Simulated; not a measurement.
# NaCrO2 (R-3m): phonons up a ladder of methods, part 3 of 5

Aim: how much do the phonons of NaCrO2 (R-3m) hang on the functional and the potentials, and what does each cost?

DFT PBEsol, scalar-relativistic, plane waves, PAW; PAW set soft_1 (the session's first sound run).

So far. Step 7 (The orders compared): The start carried on is the antiferromagnetic, q = (0, 0, 0.5) one. Step 9 (Tight relaxation): The largest force component left is 0.15 meV/Å and the pressure is -0.001 GPa, within the tolerances set. The cell now holds 9.97 Å³/atom. Within 0.01 Å the structure now has space group C2/m, not the R-3m of the start.

## (10) Phonons at this level, level PBEsol, PAW; PAW set soft 1

Phonons at the base level, against which the other rungs are read.

The input, input.yaml:

```yaml
crystal:
  lattice:
    - [2.9785473711, 0.0, 0.0]
    - [0.0, 5.0385455574, -0.0257337141]
    - [1.4892736855, 0.8136522385, 5.3097666539]
  atoms:
    - { symbol: Na, position: [0.25, 0.75, 0.5] }
    - { symbol: Na, position: [0.75, 0.25, 0.5] }
    - { symbol: Cr, position: [0.0, 0.0, 0.0], spin: 2.52 }
    - { symbol: Cr, position: [0.5, 0.5, 0.0], spin: -2.52 }
    - { symbol: O, position: [0.5993802497, 0.8683058011, 0.8012395005] }
    - { symbol: O, position: [0.0993802497, 0.3683058011, 0.8012395005] }
    - { symbol: O, position: [0.9006197503, 0.6316941989, 0.1987604995] }
    - { symbol: O, position: [0.4006197503, 0.1316941989, 0.1987604995] }
kpoints:
  mp_grid: { grid: [8, 6, 8] }
hamiltonian:
  xc: pbesol
  pseudopotentials: { kind: paw, paw: { folder: soft_1 }, xc_functional: pbe }
scf:
  occupations: { method: gaussian, width: 0.02 }
output:
  eigenvalues: true
  populations: true
magnetization:
  spin_polarized: true
phonons:
  method: dfpt
  dielectric: true
  rigid_motions: translations
  raman: true
```

On the command line:

```sh
> dft run input.yaml --threads 8 --pin off --max-ram 16384MiB --backend cpu --events-out ev --progress --plain --runs-dir out
```

Numbers of over 12 decimals in the logs are rounded to 6 here.

Output:

```text
Warning: crystal.symmetry: narrowed to the stabiliser of the run's FFT grids — unitary ops 4 → 2. A phonons.method: dfpt run fills in the rows of the dynamical matrix that it does not solve by its symmetry operations, which is exact only for operations that map its FFT grids onto themselves: filled in by any other, the frequencies could depend on the order in which like atoms are typed, or, by more than the grids' own error, on where the crystal sits among the grids' points. Excluded: 2 operations. The run can therefore solve more perturbations, solve them on more k-points, or both, and cost more. [rest of the remark cut]
[...]
Crystal: 8 atoms, lattice volume = 79.749 Å³
Basis set: ecut = 420 eV, 1555 PW (Γ), exchange–correlation on 40×72×80 points (8 copies of the dense FFT grid, shifted against one another)
Bands: 46, of which v1, the nominal top of the filled ones, is band 35 counted from 1 (34 counted from 0)
Symmetry: 4 space group operations
[...]
k-points: 114 of 384
[...]
Starting moments: Σ|m| = 5.04 μB on 2 of 8 sites
[...]
SCF 1 converged in 11 iterations: F = -11898.745807 eV  dr2 = 1.47e-9
[...]
a single point of the input's cell can leave the moments in the input for a lower state (scf.lower_state_search): this run first made a single point of its cell. This run's own SCFs start from the density of the state that the single point found, with the moments in the input. The single point stayed on the moments in the input.
k-points: 196 of 384 (irreducible under 1 space group operation, time reversal used)
[...]
Stability of the state it starts from, as read at its close in the collinear treatment: not read negative (Ritz values of 1 − χ₀K, real part plus size of imaginary part, from 0.94 to 0.99, by its mixing steps under the symmetry group of the SCF that read it); its run was given moments
[...]
SCF iter   5: F=-11898.745807 eV  HF=-11898.745807 eV  |F-HF|=3.64e-12  |Δ(HF+E_count)|=    0.00e0  Δρ=6.22e-8 (↑6.22e-8 ↓6.22e-8)  dr2=9.84e-12  dr2_m=6.09e-13  M=0.000 μB ∫|m|=5.839 μB  ethr=1.00e-12  ⟨swp⟩=4.0  Hψ=35079  notcnv=0
SCF 2 converged in 5 iterations: F = -11898.745807 eV  dr2 = 9.84e-12
NSCF: frozen V_eff on 3 k-points
DFPT response loops at Γ: preconditioner auto → Resta (q_TF=auto, 2.670 Å⁻¹)  ε∞=6.3 (no band partly filled); β = 1.00, the filter's whole step (`scf.mixing.beta` (0.30) is not read by the response loops at its default; to damp them type it under 1.00, their step now; it binds the ground state too); Broyden in place of MSR1
── the response to a field inside a basis, on 8×6×8 k-points: an SCF that follows is theirs, and a resumed run solves both again ──
Bands: 36, of which v1, the nominal top of the filled ones, is band 35 counted from 1 (34 counted from 0)
k-points: 192 of 384 (irreducible under 2 space group operations)
[...]
Eigensolver: Dense (384 Hₖ)
SCF iter   1: F=—  HF=-11898.676022 eV  |F-HF|=—  |Δ(HF+E_count)|=         —  Δρ=1.95e-4 (↑1.95e-4 ↓1.95e-4)  dr2=2.38e-5  dr2_m=3.53e-6  M=0.000 μB ∫|m|=5.839 μB  β_m=0.30  ethr=1.00e-1
[...]
SCF iter   7: F=-11898.676055 eV  HF=-11898.676055 eV  |F-HF|=1.09e-11  |Δ(HF+E_count)|=  6.37e-10  Δρ=1.41e-7 (↑1.41e-7 ↓1.41e-7)  dr2=7.95e-11  dr2_m=4.19e-13  M=0.000 μB ∫|m|=5.839 μB  ethr=2.47e-12
SCF 1 converged in 7 iterations: F = -11898.676055 eV  dr2 = 7.95e-11
[...]
SCF converged after 5 iterations
Magnetization: 0.0000 μB (35.0000 up, 35.0000 down)
Absolute magnetization: 5.8624 μB (∫|ρ↑−ρ↓|, with the PAW one-centre terms)
[...]
Per-site moments (μB) at R_I (Å): [(8.299183647216647e-16, 0.959087), (-8.299462782054638e-16, 0.959087), (2.289032, 0.825366), (-2.289032, 0.825366), (0.00876235, 0.825366), (-0.00876235, 0.825366), (-0.00876235, 0.825366), (0.00876235, 0.825366)]
Free energy (F): -11898.745807 eV
[...]
Internal energy: -11898.745807 eV  (E = F + TS)
E sigma→0 (E₀):  -11898.745807 eV
Fermi energy:    11.581948 eV
[...]
--- Band table (eV; the first three rows and the last of 392) ---
  k-point 0 ↑: bands = [... 31 lower, 8.4412, 9.8509, 10.0616, 10.4934, 12.5624, 12.7761, 13.1185, 13.6470, ... 7 higher]
  k-point 1 ↑: bands = [... 31 lower, 8.4309, 9.8384, 10.0625, 10.5080, 12.5524, 12.7768, 13.1325, 13.6510, ... 7 higher]
  k-point 2 ↑: bands = [... 31 lower, 8.4079, 9.8037, 10.0647, 10.5329, 12.5239, 12.7785, 13.1632, 13.6584, ... 7 higher]
  k-point 195 ↓: bands = [... 31 lower, 7.3475, 9.8459, 10.2355, 10.4827, 12.5379, 12.9591, 13.4986, 13.5969, ... 7 higher]
--- Phonons (Γ-DFPT): 15 representative perturbations + reference, on 196 of 384 k-points (Σ response iterations 51) ---
  ASR residual: 6.219e-5 → 0.000e0 eV/Å²; symmetrization residual: 6.026e-6 eV/Å²
  The last average, over the group as it would stand without the narrowing to the FFT grids, took up to 4.434e-6 eV/Å² of the zone centre's force constants
  ASR residual per site (eV/Å²): 6.22e-5 6.22e-5 4.02e-5 3.96e-5 2.94e-5 2.33e-5 2.33e-5 2.94e-5
  Γ frequencies (cm⁻¹): 0.00 0.00 0.00 187.53 192.00 192.16 192.54 228.37 239.87 279.17 294.99 304.48 434.09 434.35 434.76 442.00 444.83 448.81 449.32 459.68 489.97 549.28 551.02 554.42
  ε∞ (high-frequency dielectric tensor):
        5.968159    -0.000000     0.000000
       -0.000000     6.412249     0.005870
        0.000000     0.005870     3.447369
  ε⁰ (static dielectric tensor: ions relaxed, cell fixed):
       12.046275    -0.000000     0.000000
       -0.000000    12.219757     0.495016
        0.000000     0.495016     6.251048
  ε⁰ − ε∞ (ionic part):
        6.078116    -0.000000     0.000000
       -0.000000     5.807508     0.489146
        0.000000     0.489146     2.803679
  softest optical mode at Γ: 187.53 cm⁻¹; the repairs (sum rule, projections) moved no ω² at Γ by more than (2.25 cm⁻¹)²
  Born effective charges Z* (e; rows j = field, columns β = displacement):
    site 0:
         0.95893   -0.00000   -0.00000
        -0.00000    0.95949    0.00354
        -0.00000    0.00420    1.51048
    site 1:
         0.95893   -0.00000   -0.00000
        -0.00000    0.95949    0.00354
        -0.00000    0.00420    1.51048
    site 2:
         3.54364   -0.00000    0.00000
        -0.00000    3.51683    0.24145
         0.00000    0.04753    1.17666
    site 3:
         3.54364   -0.00000    0.00000
        -0.00000    3.51683    0.24145
         0.00000    0.04753    1.17666
    site 4:
        -2.25128    0.00000   -0.00000
         0.00000   -2.23816   -0.12250
        -0.00000   -0.02586   -1.34357
    site 5:
        -2.25128    0.00000   -0.00000
         0.00000   -2.23816   -0.12250
        -0.00000   -0.02586   -1.34357
    site 6:
        -2.25128    0.00000   -0.00000
         0.00000   -2.23816   -0.12250
        -0.00000   -0.02586   -1.34357
    site 7:
        -2.25128    0.00000   -0.00000
         0.00000   -2.23816   -0.12250
        -0.00000   -0.02586   -1.34357
  Z* charge neutrality: 4.349e-3 e pre-enforcement
  solved inside a basis spanned on kpoints, on 8×6×8 k-points: ε∞ is read to err by 2.6e-2, Z* by 1.8e-2 e (field_mesh: kpoints solves on kpoints); Z* is corrected for what the basis lacks
  Raman tensors (in the event stream and the table raman_tensors.tsv): an entry may err by 1.4e-1 Å², one of the second-order susceptibility by 2.1e-19 pm/V (basis, points and sum rule); their sum over the sites missed zero by 4.441e-16 Å² ahead of its enforcement
  optical modes at Γ without the LO–TO term, one row a degenerate level:
      ω (cm⁻¹)  modes    IR ((D/Å)²/amu)  static Raman (Å⁴/amu)  depolarisation
        187.53      1             0.4777                 0.0000               —
        192.00      1             0.5170                 0.0000               —
        192.16      1             0.0000                 0.0000               —
        192.54      1             0.0000                 0.0000               —
        228.37      1             0.0000                 0.0000               —
        239.87      1             0.0000                 0.0000               —
        279.17      1             0.0000                 0.0000               —
        294.99      1             0.0000                 0.0000               —
        304.48      1             6.7885                 0.0000               —
        434.09      1             0.0000                 5.1152           0.750
        434.35      1             0.0000                 0.0000               —
        434.76      1             0.0000                 0.0000               —
        442.00      1            41.7454                 0.0000               —
        444.83      1             0.0000                77.2291           0.321
        448.81      1            40.3916                 0.0000               —
        449.32      1             0.0000                 0.0000               —
        459.68      1             0.0000                 0.0000               —
        489.97      1             0.0000                 0.0000               —
        549.28      1             0.0000                 0.0000               —
        551.02      1            10.3849                 0.0000               —
        554.42      1             0.0000               100.0515           0.076
  optical modes at Γ + LO–TO along q̂ = [1.0000, 0.0000, 0.0000]:
      ω (cm⁻¹)  modes    IR ((D/Å)²/amu)  static Raman (Å⁴/amu)  depolarisation
        190.14      1             0.1007                 0.0000               —
        192.00      1             0.5170                 0.0000               —
        192.16      1             0.0000                 0.0000               —
        192.54      1             0.0000                 0.0000               —
        228.37      1             0.0000                 0.0000               —
        239.87      1             0.0000                 0.0000               —
        279.17      1             0.0000                 0.0000               —
        294.99      1             0.0000                 0.0000               —
        304.48      1             6.7885                 0.0000               —
        434.09      1             0.0000                 5.1152           0.750
        434.35      1             0.0000                 0.0000               —
        434.76      1             0.0000                 0.0000               —
        444.83      1             0.0000                77.2291           0.321
        448.81      1            40.3916                 0.0000               —
        449.32      1             0.0000                 0.0000               —
        459.68      1             0.0000                 0.0000               —
        489.97      1             0.0000                 0.0000               —
        549.28      1             0.0000                 0.0000               —
        551.02      1            10.3849                 0.0000               —
        554.42      1             0.0000               100.0515           0.076
        619.35      1            42.1225                 0.0000               —
  optical modes at Γ + LO–TO along q̂ = [0.0000, 1.0000, 0.0000]:
      ω (cm⁻¹)  modes    IR ((D/Å)²/amu)  static Raman (Å⁴/amu)  depolarisation
        187.53      1             0.4777                 0.0000               —
        192.16      1             0.0000                 0.0000               —
        192.54      1             0.0000                 0.0000               —
        194.73      1             0.1237                 0.0000               —
[...]
434.09      1             0.0000                 5.1152           0.750
[...]
444.83      1             0.0000                77.2291           0.321
[...]
554.42      1             0.0000               100.0515           0.076
[...]
optical modes at Γ + LO–TO along q̂ = [0.0000, 0.0000, 1.0000]:
      ω (cm⁻¹)  modes    IR ((D/Å)²/amu)  static Raman (Å⁴/amu)  depolarisation
[...]
279.17      1             0.0000                 0.0000               —
        294.99      1             0.0000                 0.0000               —
        358.63      1             3.0850                 0.0000               —
        434.09      1             0.0000                 5.1152           0.750
        434.35      1             0.0000                 0.0000               —
        434.76      1             0.0000                 0.0000               —
        442.00      1            41.7454                 0.0000               —
        444.83      1             0.0000                77.2291           0.321
        449.32      1             0.0000                 0.0000               —
        452.63      1            41.3954                 0.0000               —
        459.68      1             0.0000                 0.0000               —
        489.97      1             0.0000                 0.0000               —
        549.28      1             0.0000                 0.0000               —
        554.42      1             0.0000               100.0515           0.076
        624.62      1            13.0876                 0.0000               —
--- Löwdin populations: 8 sites ---
  site symbol       q [e]    m [muB]
     0     Na      8.2619    -0.0000
     1     Na      8.2619    -0.0000
     2     Cr     12.9301     2.7038
     3     Cr     12.9301    -2.7038
     4      O      6.8296     0.0127
     5      O      6.8296    -0.0127
     6      O      6.8296    -0.0127
     7      O      6.8296     0.0127
  spilling = 0.004251 (of n_electrons = 70.000000)
```

Elapsed: 31 min, on 8 threads of Intel Xeon at 2.70GHz, shared host; peak memory 6.8 GiB.

The column dr2 measures how far the density is from self-consistency, as an energy; F and HF (Harris–Foulkes) agree once it is small.

This step gave:

```yaml
site_moments: 8.30e-16, -8.30e-16, 2.289, -2.289, 0.008762, -0.008762, -0.008762, 0.008762 μB
sum_rule_residual_before_enforcement: 6.22e-5 eV/Å²
miss_of_the_charge_sum_rule: 0.004349 e
estimated_error_of_the_dielectric_tensor: 0.02598
estimated_error_of_the_born_charges: 0.01768 e
highest_optical_mode_at_the_zone_centre_no_lo_to_term: 554.4 cm⁻¹
lowest_optical_zone_centre_mode: 187.5 cm⁻¹
mean_high_frequency_dielectric_constant: 5.276
largest_born_charge_third_of_the_trace: 2.746 e
mean_static_dielectric_constant: 10.17
top_of_the_zone_centre_spectrum_with_the_field: 624.6 cm⁻¹
```

Without the LO-TO term. Patterns of degenerate modes are one choice out of their space. The modes at Γ (shares of kinetic energy by element, %):

```
mode  frequency (cm⁻¹)  Na %  Cr %  O %
   1               0.0    21    49   30
   2               0.0    21    49   30
   3               0.0    21    49   30
   4             187.5    77    20    3
   5             192.0    77    19    3
   6             192.2     0    81   19
   7             192.5    98     0    2
   8             228.4     0    69   31
   9             239.9    99     0    1
  10             279.2     0    95    5
  11             295.0    99     0    1
  12             304.5    78    11   11
  13             434.1     0     0  100
  14             434.4     0    19   81
  15             434.8     2     0   98
  16             442.0     1    32   67
  17             444.8     0     0  100
  18             448.8     1    33   66
  19             449.3     1     0   99
  20             459.7     0     3   97
  21             490.0     0    33   67
  22             549.3     1     0   99
  23             551.0     0    40   60
  24             554.4     0     0  100
```

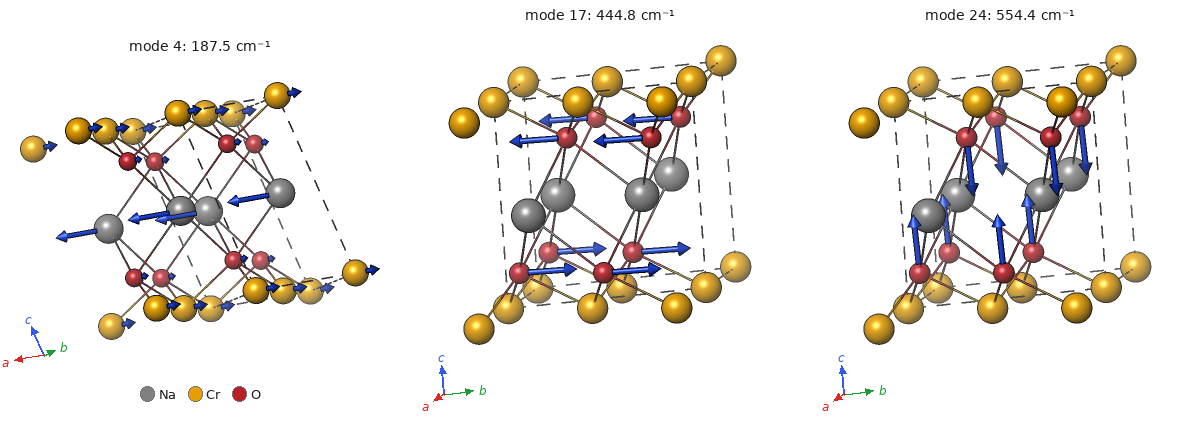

Displacement patterns of modes 4, 17 and 24 at Γ; arrows are exaggerated. Bonds to atoms that aren't drawn are left out. 2×1×1 cells are drawn. Some periodic images of atoms are drawn too.

Optical modes at the zone centre, without and with the macroscopic field of the longitudinal modes; each column is sorted by frequency, so a row need not hold one and the same mode. Modes with and without the field, by row:

```
rank among optical modes  no field (cm⁻¹)  q along (1, 0, 0) (cm⁻¹)  q along (0, 1, 0) (cm⁻¹)  q along (0, 0, 1) (cm⁻¹)
                       1            187.5                     190.1                     187.5                     187.5
                       2              192                       192                     192.2                       192
                       3            192.2                     192.2                     192.5                     192.2
                       4            192.5                     192.5                     194.7                     192.5
                       5            228.4                     228.4                     228.4                     228.4
                       6            239.9                     239.9                     239.9                     239.9
                       7            279.2                     279.2                     279.2                     279.2
                       8              295                       295                       295                       295
                       9            304.5                     304.5                     304.6                     358.6
                      10            434.1                     434.1                     434.1                     434.1
                      11            434.4                     434.4                     434.4                     434.4
                      12            434.8                     434.8                     434.8                     434.8
                      13              442                     444.8                       442                       442
                      14            444.8                     448.8                     444.8                     444.8
                      15            448.8                     449.3                     449.3                     449.3
                      16            449.3                     459.7                     459.7                     452.6
                      17            459.7                       490                       490                     459.7
                      18              490                     549.3                     543.9                       490
                      19            549.3                       551                     549.3                     549.3
                      20              551                     554.4                     554.4                     554.4
                      21            554.4                     619.4                     618.6                     624.6
```

High-frequency dielectric tensor:

```
5.97 0.00 0.00
0.00 6.41 0.01
0.00 0.01 3.45
```

Born charge (rows field, columns displacement) (e), principal values of the symmetric part by kind of site:

```
atom  atoms with these values    low  middle   high   mean
 Na1                        2   0.96    0.96   1.51   1.14
 Cr3                        2   1.17    3.53   3.54   2.75
  O5                        4  -2.25   -2.24  -1.34  -1.94
```

In full for O5:

```
-2.25  0.00  0.00
 0.00 -2.24 -0.12
 0.00 -0.03 -1.34
```

Transverse modes. Lines of the infrared spectrum (strongest = 100):

```
position (cm⁻¹)  lines merged  relative intensity
            188             1                 1.1
            192             3                 1.2
            228             1                 0.0
            240             1                 0.0
            279             1                 0.0
            295             1                 0.0
            304             1                  16
            434             2                 0.0
            435             1                 0.0
            442             1                 100
            445             1                 0.0
            449             2                  97
            460             1                 0.0
            490             1                 0.0
            549             1                 0.0
            551             1                  25
            554             1                 0.0
```

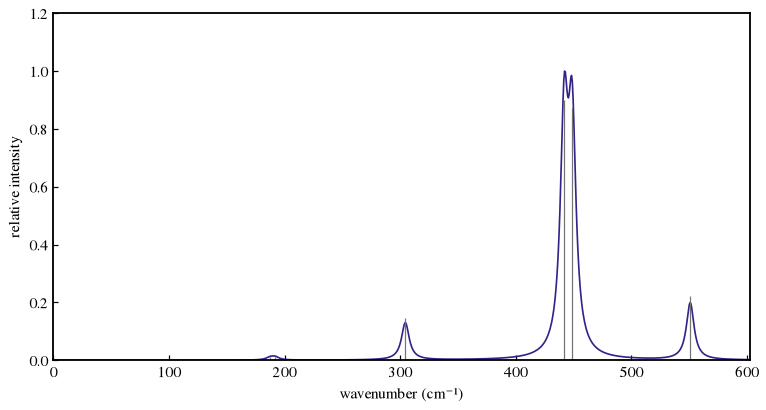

The infrared spectrum, broadened with Lorentzians of width 8 cm⁻¹; bars mark the lines.

(Part 3 of 5 ends here.)

[Logs are printed without paths, hosts, clocks, repeated set-up lines and the standing remarks that a program may print on its own settings, such as how far it seeks lower states.]

[Hosts, paths, dates, database ids (printed as entryN), source tags and the programs' standing remarks are cut or masked in the printed files.]
